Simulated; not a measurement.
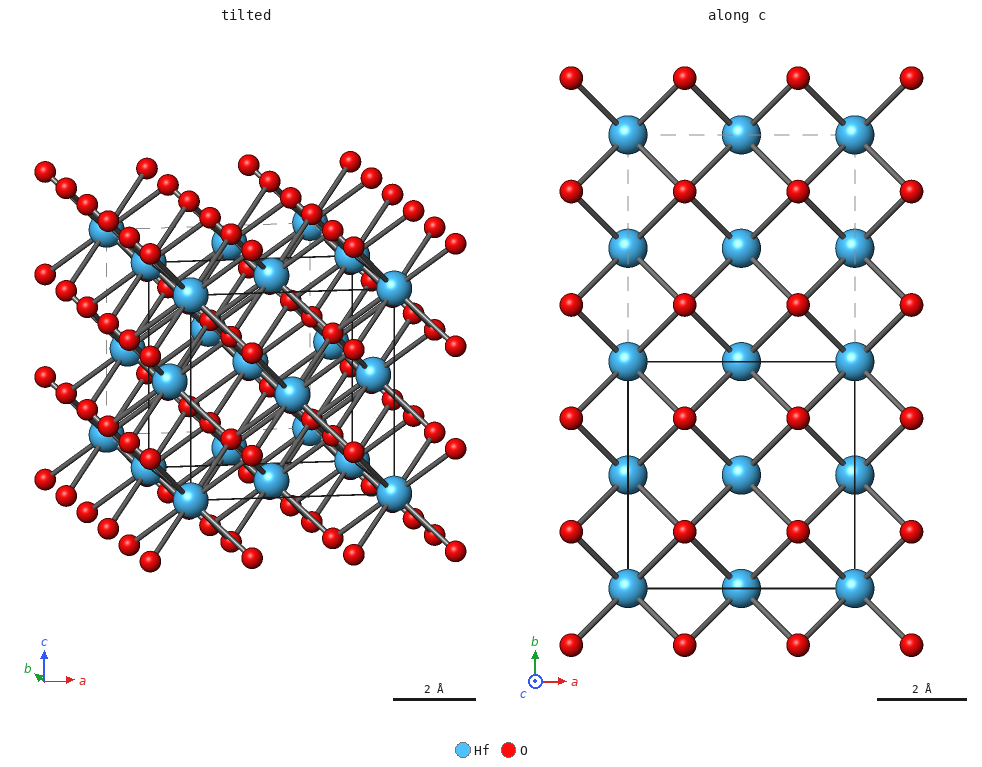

Ball-and-stick drawing of the structure, looking slightly off an axis and along the c axis. The solid frame is a single conventional unit cell within a 1×2×1 block. Some atoms of the next cells are drawn as well.

HfO$_{2}$, space group Fm-3m (No. 225), a = 5.10 Å, b = 5.10 Å, c = 5.10 Å, α = 90.00°, β = 90.00°, γ = 90.00°.

Run with DFT r2SCAN, scalar-relativistic, plane waves, PAW and these settings: cutoff 500 eV, k-points about 0.27 Å⁻¹ apart, Gaussian smearing of 0.02 eV, no spin polarisation.

Q: What is the band gap, if any?

A: An insulator at this level, with a gap of 4.24 eV on the k-mesh (the true edges may lie between mesh points, so the gap can be somewhat smaller).

It derives from a structure as deposited in the Crystallography Open Database. Earlier steps of the study may have refined or changed the cell and positions. The program was used for an electronic-structure calculation on it.

A run of the calculation behind this (3 atoms in its input, 2 SCF iterations) took 2 s of wall time on one thread of Intel Xeon 6975P-C (Granite Rapids), with a peak memory of 0.41 GiB. The host was shared with other jobs. The program was a development build.
